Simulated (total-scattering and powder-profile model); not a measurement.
# When intensities mislead: texture in Cr₂HgS₄

Cr₂HgS₄ (space group Fd3̄m, No. 227), with a = 10.300 Å (computed by DFT). The lines were simulated for Cu Kα₁ radiation, once for crystallites that point in all directions alike and once for a sample with a preferred orientation. Lines that stand closer than their width are drawn as one, and each pattern is scaled to its own strongest.

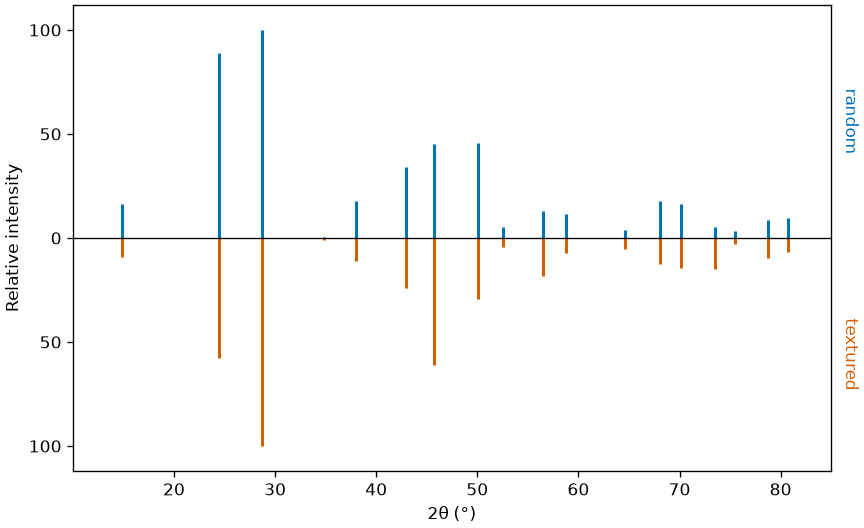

(220) at 24.4° changes most, from 89 % to 58 % of the strongest peak. The texture follows the March–Dollase function with parameter 0.5, under 1: crystallites lie mostly with (001) planes parallel to the sample's surface, as plates do, and reflections of planes near to them gain.
